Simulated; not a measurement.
## Electronic structure of SmMn₂Ge₂ in real space

The calculation's input:

```
crystal:
  lattice:
    - [-2.0669526445, 2.0669526445, 5.5406980549]
    - [2.0669526445, -2.0669526445, 5.5406980549]
    - [2.0669526445, 2.0669526445, -5.5406980549]
  atoms:
    - { symbol: Sm, position: [0.0, 0.0, 0.0], spin: 5.0 }
    - { symbol: Ge, position: [0.38647877, 0.38647877, 0.0] }
    - { symbol: Ge, position: [0.61352123, 0.61352123, 0.0] }
    - { symbol: Mn, position: [0.25, 0.75, 0.5], spin: 4.0 }
    - { symbol: Mn, position: [0.75, 0.25, 0.5], spin: 4.0 }
hamiltonian:
  xc: pbesol
  pseudopotentials: { kind: paw }
magnetization:
  spin_polarized: true
kpoints:
  mp_grid: { grid: [9, 9, 9] }
scf:
  occupations: { method: fermi_dirac, width: 0.05 }
output:
  forces: true
  stress: true
  write_density: true
  write_potential: true
  elf: true
  volumetric_format: npy
relax:
  f_tol: 0.01
  max_steps: 40
  cell: { stress_tol: 0.05 }
```

Command:

```sh
dft run input.yaml --threads 2 --pin off --max-ram 5632MiB --backend cpu --events-out ev --progress --plain --runs-dir out
```

Below, planes, directions and counts refer to the conventional cell (a = 3.94 Å, b = 3.94 Å, c = 10.82 Å, α = 90.00°, β = 90.00°, γ = 90.00°).

The fields are those of the run's last geometry, not of the input's.

Space group I4/mmm; a structure from a database of computed crystals, not necessarily the ambient phase; the SCF solution may not be the lowest one; no Hubbard U on the f states and no spin–orbit coupling; the program warned that a starting moment wasn't kept; spin-polarised.

Theory: Kohn-Sham DFT of a periodic cell, PBEsol, built-in PAW.

In a PAW calculation such maps are meaningful between the atoms, not at the nuclei.

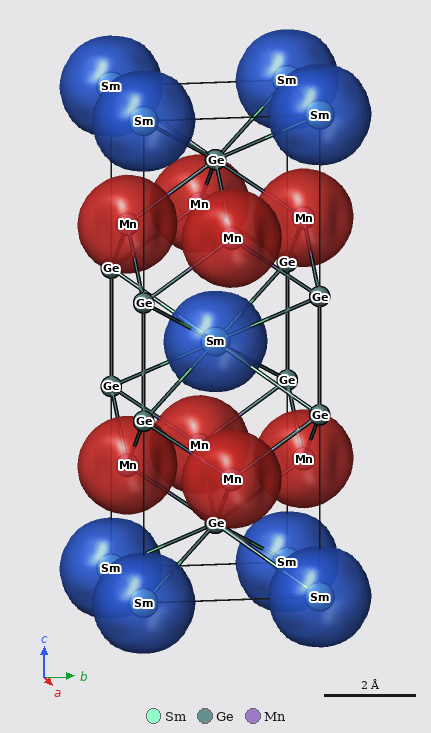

Figure 1. Isosurfaces of the spin density (up minus down) at +0.06 (blue) and −0.06 e/Å³ (red), seen slightly off an axis. Sticks mark near contacts.

> Where is the spin, and how is it ordered?

The spin density sits on Sm: +5.6 μB (×2); Mn: −2.1 μB (×4) in one cell of 10 atoms, with smaller moments on other sites: Ge (up to +0.06 μB): ferrimagnetic (opposed moments on unlike sites) in this solution. The cell of the calculation (5 atoms) carries 1.7 μB of net spin moment.

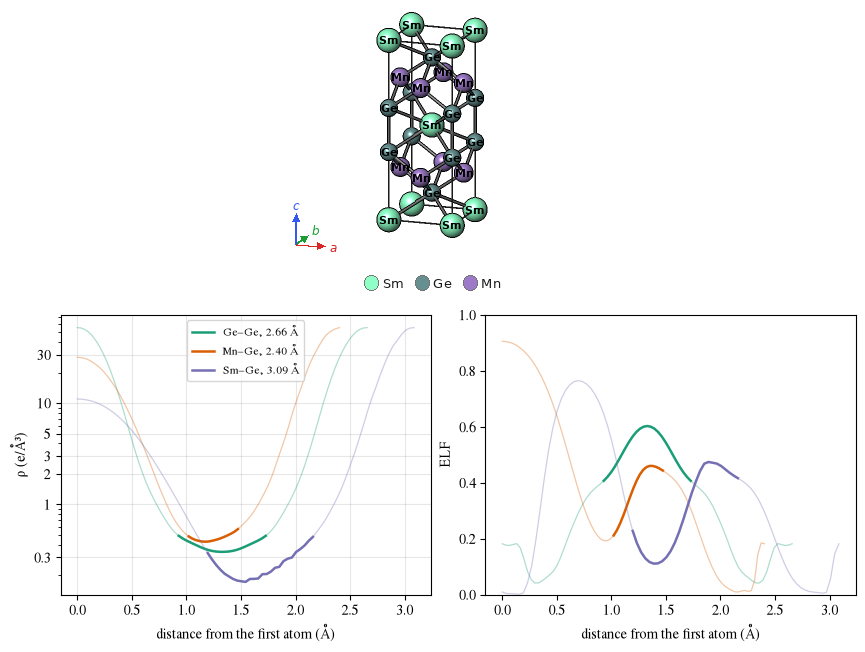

Figure 2. Valence electron density and ELF along straight lines between neighbouring atoms. Thin, pale parts lie inside the atomic spheres. The structure is drawn too.

> Compare the contacts.

Ge–Ge (2.66 Å): ρ at the midpoint is about 0.34 e/Å³; the ELF peaks at about 0.60 between the atoms.
Mn–Ge (2.40 Å): the density is about 0.43 e/Å³ at the midpoint; the ELF is about 0.40 at the midpoint.
Sm–Ge (3.09 Å): ρ is about 0.17 e/Å³ halfway; the ELF is about 0.15 at the midpoint (no shared electron pair shows on this line).

The PBEsol cell relaxation behind this (5 atoms in its input) took 3.9 min of wall time on 2 threads of Intel Xeon Platinum 8488C (Sapphire Rapids), with a peak memory of 1.2 GiB. The host was shared, so the time is rough. The program was a development build.
